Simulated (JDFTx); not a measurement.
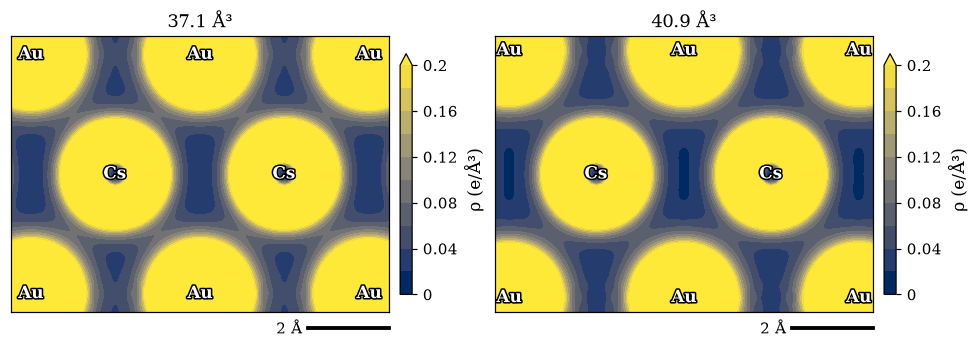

CsAu. The valence pseudo-density of cells scaled evenly to different volumes (given per atom above each panel), on the (011) plane of each (indices in the axes of the cell below), at one length scale and on one colour scale.

These are results of Kohn-Sham DFT of a periodic cell, PBEsol, PseudoDojo-SR-PBEsol-0.4.1-standard in JDFTx, not measurements.

Core electrons are replaced by pseudopotentials, and the valence fields are smoothed inside the atomic spheres.

The largest cell:

```
Au Cs
1.0
     4.34151    0.00000    0.00000
     0.00000    4.34151    0.00000
     0.00000    0.00000    4.34151
Au Cs
1 1
Direct
  0.00000 0.00000 0.00000
  0.50000 0.50000 0.50000
```

| volume (Å³/atom) | Cs–Au contact in the plane (Å) | ρ at its midpoint (e/Å³) | pressure (GPa) | gap on the mesh (eV) | 
| --- | --- | --- | --- | --- |
| 37.06 | 3.638 | 0.081 | −0.4 | 0.84 | 
| 39.37 | 3.712 | ? | ? | ? | 
| 40.92 | 3.760 | 0.065 | −1.4 | 0.98 | 

Q: What values belong in the row with question marks?

A: Over the known rows ln ρ falls by 1.80 per Å of Cs–Au distance (the line through the two), which gives 0.071 e/Å³ at 3.712 Å; the calculation gives 0.071 e/Å³. For the pressure, a straight line in volume between the neighbouring rows gives −1.0 GPa; the calculation gives −1.1. For the gap on the mesh, a straight line in volume between the neighbouring rows gives 0.92 eV; the calculation gives 0.93.

Cost: 3 timed runs behind this (PBEsol equation of state; inputs of 2 atoms) took 2.9 to 3.3 min of wall time each, on one thread of Arm Neoverse V2. Launch command: `jdftx -c 1 -i CsAu.in -o CsAu.out`. The hosts were shared with other jobs, which can slow a run.
